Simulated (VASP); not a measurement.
# Formation energies of fluorides

Wanted: formation energies of MgF2, CaF2, YF3, CuF2 and InF3 on one footing.

Method: LDA, no spin polarisation; plane waves and PAW (Cu, F), in the first sound run; inputs show where later runs differ, in VASP 6.6.1.

**1. Set-up**

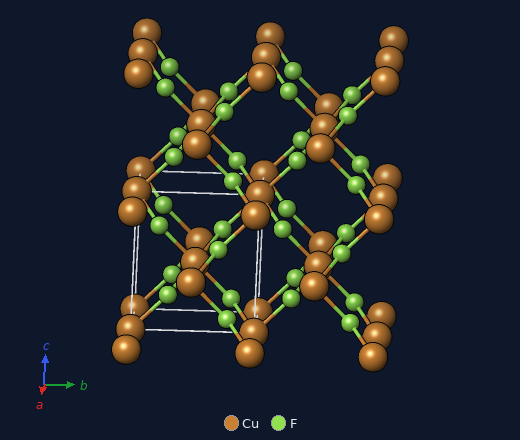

Start, viewed slightly off an axis; copper orange, fluorine green. 2×2×2 cells are drawn. Bonds to atoms that aren't drawn are left out. Some periodic images of atoms are drawn too.

Structure file:

```cif
data_structure
_symmetry_space_group_name_H-M 'P2_1/c'
_symmetry_Int_Tables_number 14
_cell_length_a 3.3090
_cell_length_b 4.5690
_cell_length_c 5.3620
_cell_angle_alpha 90.000
_cell_angle_beta 121.110
_cell_angle_gamma 90.000
_cell_volume 69.41
loop_
_atom_site_label
_atom_site_type_symbol
_atom_site_symmetry_multiplicity
_atom_site_Wyckoff_symbol
_atom_site_fract_x
_atom_site_fract_y
_atom_site_fract_z
_atom_site_occupancy
Cu1 Cu 2 a 0.00000 0.00000 0.00000 1
F1 F 4 e 0.25580 0.29680 0.29510 1
```

**2. Relax the crystal, LDA**

One member in full, CuF2: cell and atoms relax.

This step took 2 runs in a row; the last is shown.

Level: LDA, no spin polarisation; plane waves and PAW (Cu, F).

The input, INCAR:

```
SYSTEM = CuF2
PREC = Accurate
ENCUT = 520
EDIFF = 1E-07
NELM = 120
ISMEAR = 1
SIGMA = 0.1
LREAL = .FALSE.
ALGO = Normal
GGA = CA
NBANDS = 31
LASPH = .TRUE.
LORBIT = 11
LWAVE = .FALSE.
LCHARG = .FALSE.
KPAR = 2
IBRION = 2
NSW = 40
ISIF = 3
EDIFFG = -0.01
POTIM = 0.4
```

The input, POSCAR:

```
CuF2
1.0
    3.0677491791      0.0000000000     -0.1212609032
    0.0000000000      4.5382404880      0.0000000000
   -2.7368088442      0.0000000000      4.6630099869
Cu F
2 4
Direct
    0.0000000000      0.0000000000      0.0000000000
    0.0000000000      0.5000000000      0.5000000000
    0.2789519313      0.2956026504      0.2946742858
    0.7210480687      0.7956026504      0.2053257142
    0.7210480687      0.7043973496      0.7053257142
    0.2789519313      0.2043973496      0.7946742858
```

The input, KPOINTS:

```
Automatic mesh
0
Gamma
12 7 7
0 0 0
```

Potentials, in the order of the species: Cu and F (LDA family, release 64).

On the command line:

```sh
> mpirun -np 2 vasp_std
```

Log:

```text
[banner, memory and clock lines left out]
running    2 mpi-ranks, on    1 nodes
[...]
LDA part: xc-table for (Slater(with rela. corr.)+CA(PZ))
 , standard interpolation
 POSCAR, INCAR and KPOINTS ok, starting setup
[...]
entering main loop
       N       E                     dE             d eps       ncg     rms          rms(c)
DAV:   1     0.619067454358E+03    0.61907E+03   -0.25308E+04 11077   0.238E+03
DAV:   2     0.535168692361E+02   -0.56555E+03   -0.52740E+03 11463   0.534E+02
DAV:   3    -0.295183512686E+02   -0.83035E+02   -0.80506E+02 13366   0.228E+02
DAV:   4    -0.326475724034E+02   -0.31292E+01   -0.31010E+01 14705   0.468E+01
[...]
DAV:  13    -0.275446116418E+02   -0.24100E-05   -0.73142E-05 12531   0.615E-02    0.467E-03
DAV:  14    -0.275446113202E+02    0.32167E-06   -0.16187E-06 15870   0.369E-02    0.161E-03
DAV:  15    -0.275446113222E+02   -0.20336E-08   -0.41734E-07 11224   0.874E-03
   1 F= -.27544611E+02 E0= -.27543958E+02  d E =-.275446E+02
[...]
reached required accuracy - stopping structural energy minimisation
```

The job ended after 63 s (2 MPI ranks of Intel Xeon 6975P-C (Granite Rapids), shared host; peak memory 0.68 GiB).

Lines that name or quote the potential files are left out of all logs, and their timing lines are given in words.

From OUTCAR (step 2):

```text
  Total       -0.0372774      0.0337505     -0.0347913      0.0000000      0.0000000     -0.0094252
  in kB       -0.9418401      0.8527294     -0.8790253      0.0000000      0.0000000     -0.2381352
  external PRESSURE =      -0.3227120 kB  Pullay stress =       0.0000000 kB

 POSITION                                       TOTAL-FORCE (eV/Angst)
 -----------------------------------------------------------------------------------
      0.00000      0.00000      0.00000        -0.000000      0.000000     -0.000000
     -1.36840      2.26912      2.33150        -0.000000      0.000000     -0.000000
      0.04929      1.34152      1.34024         0.007021     -0.001708      0.001804
      1.65006      3.61064      0.87000        -0.007021     -0.001708     -0.001804
      0.28165      3.19672      3.20151        -0.007021      0.001708     -0.001804
     -1.31912      0.92760      3.67175         0.007021      0.001708      0.001804
 -----------------------------------------------------------------------------------
    total drift:                               -0.000000      0.000000      0.000000

  FREE ENERGIE OF THE ION-ELECTRON SYSTEM (eV)
  ---------------------------------------------------
  free  energy   TOTEN  =       -27.5446113222 eV

  energy  without entropy=      -27.5426517565  energy(sigma->0) =      -27.54395813

 reached required accuracy - stopping structural energy minimisation

[... 3 further parts left out ...]
[key lines of the parts left out:]
E-fermi :   2.1549
```

Numbers from this step:

- energy(sigma→0) of the program: -27.5440 eV
- stress, compression positive: xx, yy, zz -0.09, 0.09, -0.09; xy, yz, zx 0.00, 0.00, -0.02 GPa
- volume: 63.413 Å³
- ionic steps: 1

**3. Density of states, LDA**

Tetrahedra on a denser mesh give the density of states; the gap in the table is that of the relaxation mesh.

Level: LDA, no spin polarisation; plane waves and PAW (Cu, F).

The input, INCAR:

```
SYSTEM = CuF2
PREC = Accurate
ENCUT = 520
EDIFF = 1E-06
NELM = 100
ISMEAR = -5
SIGMA = 0.1
LREAL = .FALSE.
ALGO = Normal
GGA = CA
NBANDS = 41
LASPH = .TRUE.
LORBIT = 11
LWAVE = .FALSE.
LCHARG = .FALSE.
KPAR = 2
NEDOS = 2001
```

POSCAR is that of step 2.

The input, KPOINTS:

```
Automatic mesh
0
Gamma
18 10 10
0 0 0
```

On the command line:

```sh
> mpirun -np 2 vasp_std
```

Log:

```text
[... set-up lines as in an earlier step ...]
 entering main loop
       N       E                     dE             d eps       ncg     rms          rms(c)
DAV:   1     0.554726110635E+03    0.55473E+03   -0.23903E+04 51277   0.180E+03
DAV:   2     0.411095932962E+02   -0.51362E+03   -0.46228E+03 47412   0.438E+02
DAV:   3    -0.302340221998E+02   -0.71344E+02   -0.67713E+02 51627   0.162E+02
DAV:   4    -0.326641337707E+02   -0.24301E+01   -0.24125E+01 55678   0.344E+01
[...]
DAV:  13    -0.275437709788E+02   -0.12384E-05   -0.35497E-05 66047   0.458E-02    0.572E-03
DAV:  14    -0.275437687831E+02    0.21957E-05   -0.49840E-07 25288   0.248E-02    0.227E-03
DAV:  15    -0.275437689828E+02   -0.19968E-06   -0.90844E-07 24226   0.766E-03
   1 F= -.27543769E+02 E0= -.27543769E+02  d E =0.000000E+00
 -----------------------------------------------------------------------------
|                                                                             |
|           W    W    AA    RRRRR   N    N  II  N    N   GGGG   !!!           |
|           W    W   A  A   R    R  NN   N  II  NN   N  G    G  !!!           |
|           W    W  A    A  R    R  N N  N  II  N N  N  G       !!!           |
|           W WW W  AAAAAA  RRRRR   N  N N  II  N  N N  G  GGG   !            |
|           WW  WW  A    A  R   R   N   NN  II  N   NN  G    G                |
|           W    W  A    A  R    R  N    N  II  N    N   GGGG   !!!           |
|                                                                             |
|     Tetrahedron method does not include variations of the Fermi             |
|     occupations, so forces and stress will be inaccurate. We suggest        |
|     using a different smearing scheme ISMEAR = 1 or 2 for metals in         |
|     relaxations.                                                            |
|                                                                             |
 -----------------------------------------------------------------------------
```

Run time: 4.3 min. Hardware: 2 MPI ranks; peak memory 2 GiB.

OUTCAR, selected parts (step 3):

```text
  Total       -0.0257553      0.0320785     -0.0404937      0.0000000      0.0000000      0.0147424
  in kB       -0.6507248      0.8104856     -1.0231013      0.0000000      0.0000000      0.3724765
  external PRESSURE =      -0.2877801 kB  Pullay stress =       0.0000000 kB

 POSITION                                       TOTAL-FORCE (eV/Angst)
 -----------------------------------------------------------------------------------
      0.00000      0.00000      0.00000         0.000000      0.000000      0.000000
     -1.36840      2.26912      2.33150        -0.000000      0.000000      0.000000
      0.04929      1.34152      1.34024        -0.003341     -0.008170     -0.004116
      1.65006      3.61064      0.87000         0.003341     -0.008170      0.004116
      0.28165      3.19672      3.20151         0.003341      0.008170      0.004116
     -1.31912      0.92760      3.67175        -0.003341      0.008170     -0.004116
 -----------------------------------------------------------------------------------
    total drift:                               -0.000000      0.000000      0.000000

  FREE ENERGIE OF THE ION-ELECTRON SYSTEM (eV)
  ---------------------------------------------------
  free  energy   TOTEN  =       -27.5437689828 eV

  energy  without entropy=      -27.5437689828  energy(sigma->0) =      -27.54376898

[... 1 part as in an earlier step ...]

[... 2 further parts left out ...]
[key lines of the parts left out:]
E-fermi :   2.1519
```

Read from the output:

```
energy(sigma→0) of the program : -27.5438 eV
```

The run ends at a pressure of -0.03 GPa, with forces up to 0.0097 eV/Å.

**4. Reference Cu, LDA**

This step took 2 runs in a row; the last is shown.

Level: LDA; plane waves and PAW (Cu).

System, named by how it was started: Cu. The structure is cubic, space group Fm-3m (No. 225). Conventional cell: a = 3.523 Å, b = 3.523 Å, c = 3.523 Å, α = 90.00°, β = 90.00°, γ = 90.00°. Nearest to Cu lie 12 Cu at 2.49 Å.

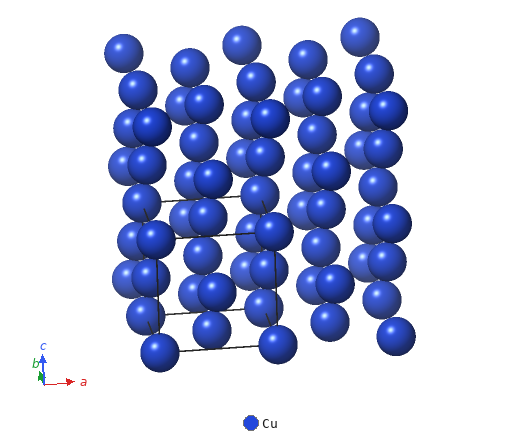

The cell at the end of this step (copper blue). 2×2×2 conventional cells are drawn. Some periodic images of atoms are drawn too.

The input, INCAR:

```
SYSTEM = Cu
PREC = Accurate
ENCUT = 520
EDIFF = 1E-07
NELM = 120
ISMEAR = 1
SIGMA = 0.15
LREAL = .FALSE.
ALGO = Normal
GGA = CA
NBANDS = 11
LASPH = .TRUE.
LORBIT = 11
LWAVE = .FALSE.
LCHARG = .FALSE.
KPAR = 2
IBRION = 2
NSW = 40
ISIF = 3
EDIFFG = -0.005
POTIM = 0.4
```

The input, POSCAR:

```
Cu
1.0
    0.0000000000      1.7615689820      1.7615689820
    1.7615689820      0.0000000000      1.7615689820
    1.7615689820      1.7615689820      0.0000000000
Cu
1
Direct
    0.0000000000      0.0000000000      0.0000000000
```

The input, KPOINTS:

```
Automatic mesh
0
Gamma
19 19 19
0 0 0
```

Potentials, in the order of the species: Cu (LDA family, release 64).

On the command line:

```sh
> mpirun -np 2 vasp_std
```

Log:

```text
[banner, memory and clock lines left out]
running    2 mpi-ranks, on    1 nodes
[...]
LDA part: xc-table for (Slater(with rela. corr.)+CA(PZ))
 , standard interpolation
 POSCAR, INCAR and KPOINTS ok, starting setup
[...]
entering main loop
       N       E                     dE             d eps       ncg     rms          rms(c)
DAV:   1     0.402817590719E+02    0.40282E+02   -0.54904E+03  5321   0.174E+03
DAV:   2    -0.464699214331E+01   -0.44929E+02   -0.41702E+02  4900   0.206E+02
DAV:   3    -0.571827125376E+01   -0.10713E+01   -0.10663E+01  5489   0.397E+01
DAV:   4    -0.572542658776E+01   -0.71553E-02   -0.71543E-02  5455   0.282E+00
[...]
DAV:  10    -0.470631924776E+01   -0.11903E-04   -0.24515E-05  5483   0.734E-02    0.475E-03
DAV:  11    -0.470632112306E+01   -0.18753E-05   -0.62407E-07  5690   0.114E-02    0.430E-04
DAV:  12    -0.470632112141E+01    0.16501E-08   -0.78258E-09  2945   0.138E-03
   1 F= -.47063211E+01 E0= -.47062049E+01  d E =-.470632E+01
[...]
reached required accuracy - stopping structural energy minimisation
```

Wall time 6.2 s (2 MPI ranks); peak memory 0.25 GiB.

OUTCAR, selected parts (step 4):

```text
  Total       -0.0040992     -0.0040992     -0.0040992     -0.0000000     -0.0000000      0.0000000
  in kB       -0.6007348     -0.6007348     -0.6007348     -0.0000000     -0.0000000      0.0000000
  external PRESSURE =      -0.6007348 kB  Pullay stress =       0.0000000 kB

 POSITION                                       TOTAL-FORCE (eV/Angst)
 -----------------------------------------------------------------------------------
      0.00000      0.00000      0.00000        -0.000000      0.000000     -0.000000
 -----------------------------------------------------------------------------------
    total drift:                                0.000000      0.000000      0.000000

  FREE ENERGIE OF THE ION-ELECTRON SYSTEM (eV)
  ---------------------------------------------------
  free  energy   TOTEN  =        -4.7063211214 eV

  energy  without entropy=       -4.7059724920  energy(sigma->0) =       -4.70620491

[... 1 part as in an earlier step ...]

[... 3 further parts left out ...]
[key lines of the parts left out:]
E-fermi :   8.4178
```

Numbers from this step:

- energy(sigma→0) of the program: -4.7062 eV
- stress, compression positive: xx, yy, zz -0.06, -0.06, -0.06 GPa
- volume: 10.933 Å³
- ionic steps: 1

**5. Reference F2, LDA**

Level: LDA; plane waves and PAW (F).

System, named by how it was started: F2. The cell holds 2 atoms: 2 F. Cell: a = 11.000 Å, b = 11.500 Å, c = 14.000 Å, α = 90.0°, β = 90.0°, γ = 90.0°. Vacuum lies along a, b and c.

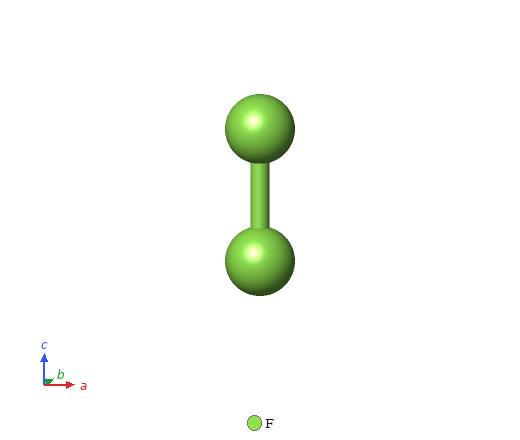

The cell at the end of this step (fluorine green).

The input, INCAR:

```
SYSTEM = F
PREC = Accurate
ENCUT = 520
EDIFF = 1E-06
NELM = 120
ISMEAR = 0
SIGMA = 0.01
LREAL = .FALSE.
ALGO = Normal
GGA = CA
NBANDS = 13
LASPH = .TRUE.
LORBIT = 11
LWAVE = .FALSE.
LCHARG = .FALSE.
NCORE = 2
IBRION = 2
NSW = 20
ISIF = 2
EDIFFG = -0.03
POTIM = 0.4
MAXMIX = 40
ISYM = 0
```

The input, POSCAR:

```
F
1.0
   11.0000000000      0.0000000000      0.0000000000
    0.0000000000     11.5000000000      0.0000000000
    0.0000000000      0.0000000000     14.0000000000
F
2
Direct
    0.5000000000      0.5000000000      0.4496428600
    0.5000000000      0.5000000000      0.5503571400
```

The input, KPOINTS:

```
Automatic mesh
0
Gamma
1 1 1
0 0 0
```

The projector-augmented-wave data sets are F (LDA family, release 64).

On the command line:

```sh
> mpirun -np 2 vasp_gam
```

Log:

```text
[banner, memory and clock lines left out]
running    2 mpi-ranks, on    1 nodes
[...]
LDA part: xc-table for (Slater(with rela. corr.)+CA(PZ))
 , standard interpolation
 POSCAR, INCAR and KPOINTS ok, starting setup
[...]
entering main loop
       N       E                     dE             d eps       ncg     rms          rms(c)
DAV:   1     0.190443298823E+03    0.19044E+03   -0.33002E+03    34   0.600E+02
DAV:   2     0.643427404083E+02   -0.12610E+03   -0.12414E+03    47   0.109E+02
DAV:   3     0.158452074690E+01   -0.62758E+02   -0.62618E+02    36   0.106E+02
DAV:   4    -0.500144559029E+01   -0.65860E+01   -0.65855E+01    26   0.434E+01
[...]
DAV:  18    -0.410129240545E+01   -0.12552E-05   -0.29647E-08    28   0.139E-03    0.332E-04
DAV:  19    -0.410129504030E+01   -0.26348E-05   -0.54758E-08    23   0.130E-03    0.128E-04
DAV:  20    -0.410129544254E+01   -0.40225E-06   -0.68628E-09    28   0.536E-04
   1 F= -.41012954E+01 E0= -.41012954E+01  d E =-.410130E+01
[...]
N       E                     dE             d eps       ncg     rms          rms(c)
DAV:   1    -0.409150534029E+01    0.97897E-02   -0.42116E+00    26   0.182E+01    0.681E-01
DAV:   2    -0.409294705591E+01   -0.14417E-02   -0.54621E-02    26   0.215E+00    0.483E-01
DAV:   3    -0.409332027746E+01   -0.37322E-03   -0.10645E-02    26   0.832E-01    0.731E-02
DAV:   4    -0.409392106908E+01   -0.60079E-03   -0.28726E-04    44   0.135E-01    0.102E-02
DAV:   5    -0.409398121432E+01   -0.60145E-04   -0.84554E-06    36   0.222E-02    0.127E-02
DAV:   6    -0.409400725405E+01   -0.26040E-04   -0.64292E-06    44   0.191E-02    0.232E-03
DAV:   7    -0.409400992174E+01   -0.26677E-05   -0.14388E-07    18   0.307E-03    0.124E-03
DAV:   8    -0.409401341356E+01   -0.34918E-05   -0.23241E-07    23   0.351E-03    0.241E-04
DAV:   9    -0.409401417232E+01   -0.75876E-06   -0.23058E-08    28   0.101E-03
   2 F= -.40940142E+01 E0= -.40940142E+01  d E =0.728127E-02
 trial-energy change:    0.007281  1 .order    0.008027   -0.014114    0.030169
 step:   0.3415(harm=  0.3187)  dis= 0.00564  next Energy=    -4.103735 (dE=-0.244E-02)
[...]
N       E                     dE             d eps       ncg     rms          rms(c)
DAV:   1    -0.410283518689E+01   -0.88218E-02   -0.18314E+00    26   0.120E+01    0.455E-01
DAV:   2    -0.410335125582E+01   -0.51607E-03   -0.26276E-02    26   0.152E+00    0.200E-02
DAV:   3    -0.410369252847E+01   -0.34127E-03   -0.10424E-04    34   0.908E-02    0.457E-03
DAV:   4    -0.410372653228E+01   -0.34004E-04   -0.69910E-07    26   0.655E-03    0.250E-03
DAV:   5    -0.410372897426E+01   -0.24420E-05   -0.34528E-07    26   0.521E-03    0.336E-04
DAV:   6    -0.410373101896E+01   -0.20447E-05   -0.33690E-08    18   0.154E-03    0.265E-04
DAV:   7    -0.410373150268E+01   -0.48372E-06   -0.42100E-09    28   0.585E-04
   3 F= -.41037315E+01 E0= -.41037315E+01  d E =-.243606E-02
[...]
reached required accuracy - stopping structural energy minimisation
```

Run time: 26 s. Hardware: 2 MPI ranks; peak memory 1.2 GiB; 47 s of CPU time.

Parts of OUTCAR (step 5):

```text
   k-points           NKPTS =      1   k-points in BZ     NKDIM =      1   number of bands    NBANDS=     13

   ENCUT  =  520.0 eV  38.22 Ry    6.18 a.u.  20.45 21.38 26.03*2*pi/ulx,y,z

   NELECT =      14.0000    total number of electrons

 E-fermi :  -9.4310

 k-point     1 :       0.0000    0.0000    0.0000
  band No.  band energies     occupation
    ...
      3     -15.7185      2.00000
      4     -13.0729      2.00000
      5     -13.0729      2.00000
      6      -9.5012      2.00000
      7      -9.5012      2.00000
      8      -5.9927      0.00000
      9      -0.1995      0.00000
     10       0.5813      0.00000
     11       0.6492      0.00000
     12       0.9917      0.00000
    ...

  Total       -0.1099546     -0.1080728     -0.0926364      0.0000001      0.0000002      0.0000002
  in kB       -0.0994730     -0.0977706     -0.0838057      0.0000001      0.0000002      0.0000002
  external PRESSURE =      -0.0936831 kB  Pullay stress =       0.0000000 kB

 POSITION                                       TOTAL-FORCE (eV/Angst)
 -----------------------------------------------------------------------------------
      5.50000      5.75000      6.30064         0.000001      0.000000     -0.000309
      5.50000      5.75000      7.69936        -0.000001     -0.000000      0.000309
 -----------------------------------------------------------------------------------
    total drift:                                0.000001      0.000000     -0.000014

  FREE ENERGIE OF THE ION-ELECTRON SYSTEM (eV)
  ---------------------------------------------------
  free  energy   TOTEN  =        -4.1037315027 eV

  energy  without entropy=       -4.1037315027  energy(sigma->0) =       -4.10373150

[... 1 part as in an earlier step ...]

[... 7 further parts left out ...]
```

Numbers from this step:

* energy(sigma→0) of the program: -4.1037 eV
* ionic steps: 3

By hand, from the ends of the relaxations: [-27.5440 − 2 × (-4.7062) − 4 × (-2.0519)] / 6 = -1.654 eV/atom.

**6. All members**

The other members went through these steps as far as the tables show, with one cutoff, and the other elements were relaxed alike; 25 runs are not shown, of which 2 ended short or failed. The session took 5.5 core hours (wall time by ranks) on a shared machine.

Begun without a formation energy, since its run or a reference did not finish: HfF4 (C2/c).

```
compound  space group  atoms  volume (Å³/atom)  formation energy (eV/atom)  gap on the mesh (eV)
    MgF2     P4_2/mnm      6            10.261                      -3.876                 7.162
    CaF2        Fm-3m      3            12.672                      -4.233                 7.315
     YF3         Pnma     16            11.335                      -4.460                 8.049
    CuF2       P2_1/c      6            10.569                      -1.654                 0.000
    InF3         R-3c      8            13.541                      -2.699                 4.210
```

**7. What came out**

| Property | Result |
| --- | --- |
| MgF2 (P4_2/mnm) | -3.88 eV/atom |
| CaF2 (Fm-3m) | -4.23 eV/atom |
| YF3 (Pnma) | -4.46 eV/atom |
| CuF2 (P2_1/c) | -1.65 eV/atom |
| InF3 (R-3c) | -2.70 eV/atom |

In words: YF3 has the lowest formation energy per atom (-4.46 eV) and CuF2 the highest (-1.65 eV). The binding of the gas molecule carries an error of the functional, which shifts each formation energy in step with its share of that element. Elements and compounds start from ASE's table, typed cells or database entries, forms which need not be the lowest. CuF2 ran without spin polarisation or a Hubbard term, though open d shells in such compounds tend to order magnetically and open a gap. Static energies: no zero-point or thermal terms. The meshes of the relaxations leave a few meV per atom open.

[Lines on the potential files, build, host, timing and source positions are cut from VASP's logs without a mark.]

[Logs are printed without paths, hosts, clocks, repeated set-up lines and the standing remarks that a program may print on its own settings, such as how far it seeks lower states.]

[Hosts, paths, dates, database ids (printed as entryN), source tags and the programs' standing remarks are cut or masked in the printed files.]

[In band tables of VASP the shares of atoms and orbitals are scaled to a sum of 1 inside the atoms' spheres.]
